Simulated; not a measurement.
**AlN (P6_3mc): Ca_Al, q = +1**

Wanted: the geometry of Ca_Al at charge +1 in AlN (P6_3mc), and the states that it brings. We take a cell of 72 host atoms with 1 Al taken out and 1 Ca put in.

Calculated with an electronic-structure code; plane-wave PAW DFT, r2SCAN; relaxation and single points of a defect supercell at fixed charge in a uniform background.

### Step 1. The structure

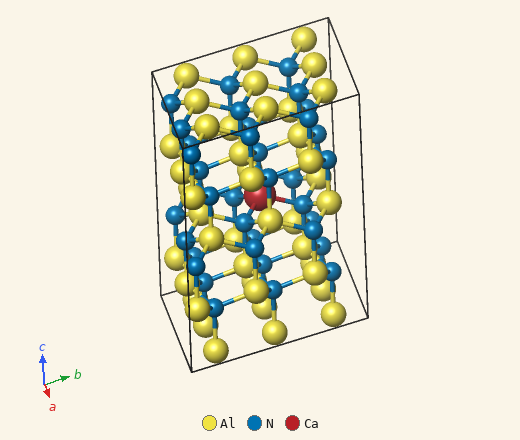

The cell as given, slightly off an axis (aluminium yellow, nitrogen blue, calcium red). Some periodic images of atoms are drawn too.

The cell holds 72 atoms: 35 Al, 36 N and 1 Ca. Its edges and angles: a = 9.320 Å, b = 9.320 Å, c = 9.956 Å, α = 90.0°, β = 90.0°, γ = 120.0°. It derives from AlN (space group P6_3mc). Nearest the centre at fractional (0.444, 0.556, 0.500): Ca34 at 0.00 Å, N11 at 1.89 Å, N43 at 1.89 Å, N35 at 1.89 Å, N40 at 1.90 Å, Al9 at 3.07 Å, Al13 at 3.07 Å, Al41 at 3.07 Å. The cell carries charge +1.

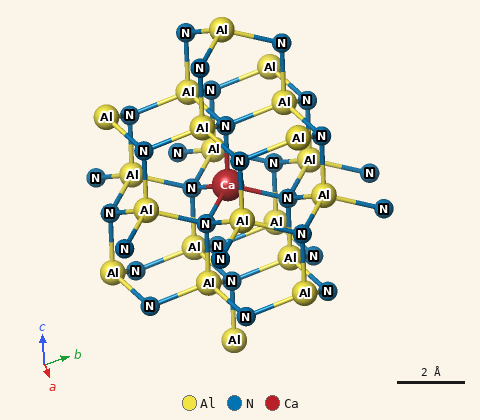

The atoms within 5 Å of the centre.

Structure file:

```xyz
72
Lattice="9.3196 0.0000 0.0000 -4.6598 8.0710 0.0000 0.0000 0.0000 9.9565" Properties=species:S:1:pos:R:3 pbc="T T T"
Al    1.5533    0.8968    2.4852
Al    0.0000    1.7936    4.9743
N     1.5533    0.8968    4.3848
N     0.0000    1.7936    1.8957
Al    1.5533    0.8968    7.4634
Al    0.0000    1.7936    9.9525
N     1.5533    0.8968    9.3631
N     0.0000    1.7936    6.8739
Al    0.0000    3.5871    2.4852
Al   -1.5533    4.4839    4.9743
N     0.0000    3.5871    4.3848
N    -1.5533    4.4839    1.8957
Al    0.0000    3.5871    7.4634
Al   -1.5533    4.4839    9.9525
N     0.0000    3.5871    9.3631
N    -1.5533    4.4839    6.8739
Al   -1.5533    6.2774    2.4852
Al   -3.1065    7.1742    4.9743
N    -1.5533    6.2774    4.3848
N    -3.1065    7.1742    1.8957
Al   -1.5533    6.2774    7.4634
Al   -3.1065    7.1742    9.9525
N    -1.5533    6.2774    9.3631
N    -3.1065    7.1742    6.8739
Al    4.6598    0.8968    2.4852
Al    3.1065    1.7936    4.9743
N     4.6598    0.8968    4.3848
N     3.1065    1.7936    1.8957
Al    4.6598    0.8968    7.4634
Al    3.1065    1.7936    9.9525
N     4.6598    0.8968    9.3631
N     3.1065    1.7936    6.8739
Al    3.1065    3.5871    2.4852
Ca    1.5533    4.4839    4.9743
N     3.1065    3.5871    4.3848
N     1.5533    4.4839    1.8957
Al    3.1065    3.5871    7.4634
Al    1.5533    4.4839    9.9525
N     3.1065    3.5871    9.3631
N     1.5533    4.4839    6.8739
Al    1.5533    6.2774    2.4852
Al    0.0000    7.1742    4.9743
N     1.5533    6.2774    4.3848
N     0.0000    7.1742    1.8957
Al    1.5533    6.2774    7.4634
Al    0.0000    7.1742    9.9525
N     1.5533    6.2774    9.3631
N     0.0000    7.1742    6.8739
Al    7.7663    0.8968    2.4852
Al    6.2130    1.7936    4.9743
N     7.7663    0.8968    4.3848
N     6.2130    1.7936    1.8957
Al    7.7663    0.8968    7.4634
Al    6.2130    1.7936    9.9525
N     7.7663    0.8968    9.3631
N     6.2130    1.7936    6.8739
Al    6.2130    3.5871    2.4852
Al    4.6598    4.4839    4.9743
N     6.2130    3.5871    4.3848
N     4.6598    4.4839    1.8957
Al    6.2130    3.5871    7.4634
Al    4.6598    4.4839    9.9525
N     6.2130    3.5871    9.3631
N     4.6598    4.4839    6.8739
Al    4.6598    6.2774    2.4852
Al    3.1065    7.1742    4.9743
N     4.6598    6.2774    4.3848
N     3.1065    7.1742    1.8957
Al    4.6598    6.2774    7.4634
Al    3.1065    7.1742    9.9525
N     4.6598    6.2774    9.3631
N     3.1065    7.1742    6.8739
```

Known beforehand: the electronic dielectric constant, (4.49, 4.49, 4.72), and the static one, (8.15, 8.15, 9.65), computed on the host (DFPT, PBEsol, on the r2SCAN cell), and a cell off the functional's own equilibrium shifts the ionic part.

The cell's shortest repeat is 9.3 Å.

### Step 2. Relaxing the atoms, r2SCAN

Each atom starts 0.05 Å or so off its site in a random direction: a symmetric start keeps its symmetry, and would miss off-centre moves and Jahn–Teller distortions. Forces are taken at one point at (¼, ¼, ¼). The cell holds 1 electron fewer than the neutral one, with a uniform background that keeps it neutral on the whole.

Input file qp1.relax/input.yaml:

```yaml
crystal:
  lattice:
    - [3.10652185, 3.0e-08, 0.0]
    - [-1.55326095, 2.69032682, 0.0]
    - [0.0, 0.0, 4.97823886]
  atoms:
    - { symbol: Al, position: [0.66666667, 0.33333333, 0.49920333] }
    - { symbol: Al, position: [0.33333333, 0.66666667, 0.99920333] }
    - { symbol: "N", position: [0.66666667, 0.33333333, 0.88079667] }
    - { symbol: "N", position: [0.33333333, 0.66666667, 0.38079667] }
  supercell: [3, 3, 2]
  defects: [{ substitution: { at: 33, symbol: Ca } }]
total_charge: 1
basis:
  ecutwfc: 500
  xc_grid: 2
hamiltonian:
  xc: r2scan
  pseudopotentials: { kind: paw, paw: { folder: soft_1 } }
kpoints:
  mp_grid: { grid: [1, 1, 1], shift: [0.25, 0.25, 0.25] }
scf:
  occupations: { method: fixed }
  max_iter: 80
output:
  forces: true
  charged_corrections: { epsilon: [4.49, 4.49, 4.72], static_epsilon: [8.15, 8.15, 9.65] }
relax:
  f_tol: 0.02
  max_steps: 80
  random_displacement: { amplitude: 0.05, seed: 9862 }
checkpoint:
  write: "../qp1.relax.run"
  compress: false
  write_wavefunctions: true
  write_every: 100000
```

On the command line:

```bash
$ dft run input.yaml --threads 4 --pin off --max-ram 7536MiB --backend cpu --events-out ev --progress --plain --runs-dir out
```

Numbers of over 12 decimals in the logs are rounded to 6 here.

What it wrote:

```text
[... repeated set-up lines and file paths are left out, and long positions are rounded to six places ...]
Engine: dft, x86_64-unknown-linux-gnu
Pseudopotentials: kind: paw
Pseudopotential: Al, paw, valence charge 3, recommended cutoff 500 eV (meta_gga), soft_1/Al.paw
Pseudopotential: N, paw, valence charge 5, recommended cutoff 500 eV (meta_gga), soft_1/N.paw
Pseudopotential: Ca, paw, valence charge 10, recommended cutoff 500 eV (meta_gga), soft_1/Ca.paw
Functional definition: r2SCAN
  parameter k0 = 0.174
  parameter k1 = 0.065
  parameter a1 = 4.9479
  exchange = r2scan_x(k0 = k0, k1 = k1, a1 = a1)
  correlation = r2scan_c
Crystal: 72 atoms, lattice volume = 748.907 Å³
Basis set: ecut = 500 eV, 18913 PW (Γ), exchange–correlation on 144×144×150 points (8 copies of the dense FFT grid, shifted against one another)
Bands: 219, of which v1, the nominal top of the filled ones, is band 147 counted from 1 (146 counted from 0)
Symmetry: 1 space group operations
k-points: 1
Non-local potential: Al, projectors of the file, l = 0: 2, l = 1: 2, l = 2: 1
Non-local potential: N, projectors of the file, l = 0: 2, l = 1: 2, l = 2: 1
Non-local potential: Ca, projectors of the file, l = 0: 3, l = 1: 2, l = 2: 2
PAW form: soft (Blöchl's): semilocal exchange-correlation on the pseudo side does not see the compensation charge
PAW frozen core: Al, regenerated for the run's functional (the file was generated under x = pbe(κ = 0.804, μ = 0.219515), c = pbe(β = 0.066725))
PAW frozen core: N, regenerated for the run's functional (the file was generated under x = pbe(κ = 0.804, μ = 0.219515), c = pbe(β = 0.066725))
PAW frozen core: Ca, regenerated for the run's functional (the file was generated under x = pbe(κ = 0.804, μ = 0.219515), c = pbe(β = 0.066725))
PAW one-centre angular grid: Al, 302 points (default); XC on 160 Gauss nodes
PAW one-centre angular grid: N, 302 points (default); XC on 160 Gauss nodes
PAW one-centre angular grid: Ca, 302 points (default); XC on 160 Gauss nodes
Initial density: superposition of atomic densities (chi_scale 0.1, normalization cell, long waves kept (reshape's long-wave potential 0.29 eV rms))
Initial wavefunctions: pseudopotential atomic-orbital guess
Functional: x = r2scan, c = r2scan; τ floored in thin density (d = 2e-4 eV/Å³)
SCF iter   1: F=—  HF=-34751.140113 eV  |F-HF|=—  |Δ(HF+E_count)|=         —  Δρ=1.38e-1  dr2=2.01e2  dr2_τ=1.97e1  ethr=3.10e-3  ⟨swp⟩=8.0  Hψ=727  notcnv=0  defer=66
preconditioner: auto → Resta (q_TF=auto, 2.335 Å⁻¹)  ε∞=3.3  [insulator: Δε(μ)=0.138 eV  Ē_g=15.015 eV  n_scr=156 (ndim 8)  ℏωp=22.9 eV  f_vac=0.000  ε∞_Penn≈3.3]
SCF iter   2: F=—  HF=-34700.676176 eV  |F-HF|=—  |Δ(HF+E_count)|=    5.05e1  Δρ=5.09e-2  dr2=1.65e1  dr2_τ=4.10e0  ethr=3.10e-3  ⟨swp⟩=6.0  Hψ=396  notcnv=0  defer=70
SCF iter   3: F=—  HF=-34704.727022 eV  |F-HF|=—  |Δ(HF+E_count)|=    4.05e0  Δρ=4.07e-2  dr2=1.58e1  dr2_τ=9.99e-1  ethr=3.10e-3  ⟨swp⟩=2.0  Hψ=343  notcnv=0  defer=70
SCF iter   4: F=—  HF=-34705.693319 eV  |F-HF|=—  |Δ(HF+E_count)|=   9.66e-1  Δρ=2.99e-2  dr2=8.64e0  dr2_τ=8.86e-1  ethr=3.10e-3  ⟨swp⟩=7.0  Hψ=313  notcnv=0  defer=69
SCF iter   5: F=—  HF=-34705.081948 eV  |F-HF|=—  |Δ(HF+E_count)|=   6.11e-1  Δρ=2.88e-2  dr2=9.65e0  dr2_τ=3.24e-1  ethr=2.94e-3  ⟨swp⟩=2.0  Hψ=230  notcnv=0  defer=69
SCF iter   6: F=—  HF=-34704.752650 eV  |F-HF|=—  |Δ(HF+E_count)|=   3.29e-1  Δρ=2.25e-2  dr2=6.23e0  dr2_τ=2.92e-1  ethr=2.94e-3  ⟨swp⟩=2.0  Hψ=155  notcnv=0  defer=68
SCF iter   7: F=—  HF=-34704.272842 eV  |F-HF|=—  |Δ(HF+E_count)|=   4.80e-1  Δρ=1.56e-2  dr2=3.14e0  dr2_τ=6.89e-2  ethr=2.12e-3  ⟨swp⟩=4.0  Hψ=158  notcnv=0  defer=70
SCF iter   8: F=—  HF=-34704.148343 eV  |F-HF|=—  |Δ(HF+E_count)|=   1.24e-1  Δρ=1.30e-2  dr2=2.32e0  dr2_τ=4.99e-2  ethr=1.07e-3  ⟨swp⟩=1.0  Hψ=151  notcnv=0  defer=69
SCF iter   9: F=—  HF=-34704.104697 eV  |F-HF|=—  |Δ(HF+E_count)|=   4.36e-2  Δρ=1.30e-2  dr2=2.11e0  dr2_τ=6.13e-2  ethr=7.91e-4  ⟨swp⟩=1.0  Hψ=151  notcnv=0  defer=68
[...]
SCF iter  71: F=—  HF=-34703.906396 eV  |F-HF|=—  |Δ(HF+E_count)|=   8.55e-4  Δρ=1.30e-2  dr2=1.46e0  dr2_τ=5.45e-2  ethr=2.18e-8  ⟨swp⟩=2.0  Hψ=298  notcnv=0  defer=70  recentre
[...]
SCF iter  74: F=—  HF=-34703.905543 eV  |F-HF|=—  |Δ(HF+E_count)|=   7.07e-7  Δρ=1.10e-4  dr2=1.03e-4  dr2_τ=3.84e-6  ethr=2.18e-8  ⟨swp⟩=1.0  Hψ=151  notcnv=0  defer=70
SCF iter  75: F=—  HF=-34703.905542 eV  |F-HF|=—  |Δ(HF+E_count)|=   7.42e-7  Δρ=1.04e-4  dr2=9.27e-5  dr2_τ=3.47e-6  ethr=2.18e-8  ⟨swp⟩=1.0  Hψ=151  notcnv=0  defer=70
SCF iter  76: F=—  HF=-34703.905544 eV  |F-HF|=—  |Δ(HF+E_count)|=   1.74e-6  Δρ=1.17e-4  dr2=1.18e-4  dr2_τ=4.42e-6  ethr=2.18e-8  ⟨swp⟩=1.0  Hψ=151  notcnv=0  defer=70
SCF iter  77: F=—  HF=-34703.905543 eV  |F-HF|=—  |Δ(HF+E_count)|=   8.28e-7  Δρ=1.12e-4  dr2=1.07e-4  dr2_τ=4.00e-6  ethr=2.18e-8  ⟨swp⟩=1.0  Hψ=151  notcnv=0  defer=70
SCF iter  78: F=—  HF=-34703.905542 eV  |F-HF|=—  |Δ(HF+E_count)|=   5.08e-7  Δρ=1.06e-4  dr2=9.45e-5  dr2_τ=3.58e-6  ethr=2.18e-8  ⟨swp⟩=1.0  Hψ=374  notcnv=0
SCF iter  79: F=—  HF=-34703.906371 eV  |F-HF|=—  |Δ(HF+E_count)|=   8.29e-4  Δρ=1.30e-2  dr2=1.45e0  dr2_τ=5.42e-2  ethr=2.18e-8  ⟨swp⟩=1.0  Hψ=521  notcnv=0  recentre
SCF iter  80: F=—  HF=-34703.905543 eV  |F-HF|=—  |Δ(HF+E_count)|=   8.28e-4  Δρ=1.13e-4  dr2=1.12e-4  dr2_τ=4.17e-6  ethr=2.18e-8  ⟨swp⟩=1.0  Hψ=521  notcnv=0
Error: did not converge after 80 iterations: dr2 = 1.12e-4 (threshold 1.00e-5), under the density mixer `msr1`, which `scf.mixing.algorithm: auto` chose by the deck's other keys (type `scf.mixing.algorithm: msr1` to keep it); [...]
```

Wall time 100 s (4 threads of Intel Xeon Platinum 8259CL at 2.50GHz (Skylake/Cascade Lake), shared host); peak memory 1.6 GiB.

Reading the cycles: dr2 is the Hartree energy of the density residual (eV), the measure of convergence; HF is the Harris–Foulkes estimate of the energy, which meets the free energy F at convergence.

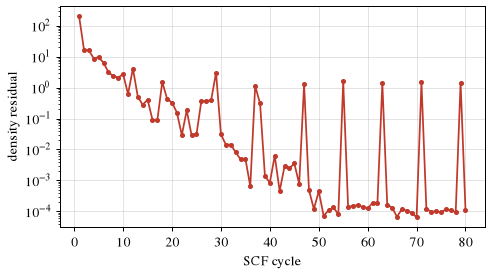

Residual by cycle in this run.

The run stopped without converging, so none of its numbers is a property of the system.

After 80 cycles the residual stands at 1.1e-4, against 0.0063 at cycle 41 and a least value of 6.4e-5. The cap of 80 cycles in the input ended the loop.

The program's message: “Error: did not converge after 80 iterations: dr2 = 1.12e-4 (threshold 1.00e-5), under the density mixer `msr1`, which `scf.mixing.algorithm: auto` chose by the deck's other keys (type `scf.mixing.algo …”

(Part 1 of 2 ends here.)

[Logs are printed without paths, hosts, clocks, repeated set-up lines and the standing remarks that a program may print on its own settings, such as how far it seeks lower states.]

[Hosts, paths, dates, database ids (printed as entryN), source tags and the programs' standing remarks are cut or masked in the printed files.]

[A defect's name tells the site on which it was built; relaxed atoms can leave that site.]

[For some hosts the program warned that the k-mesh of the response run may be too coarse for force constants and the static dielectric constant; such warnings are not shown here.]
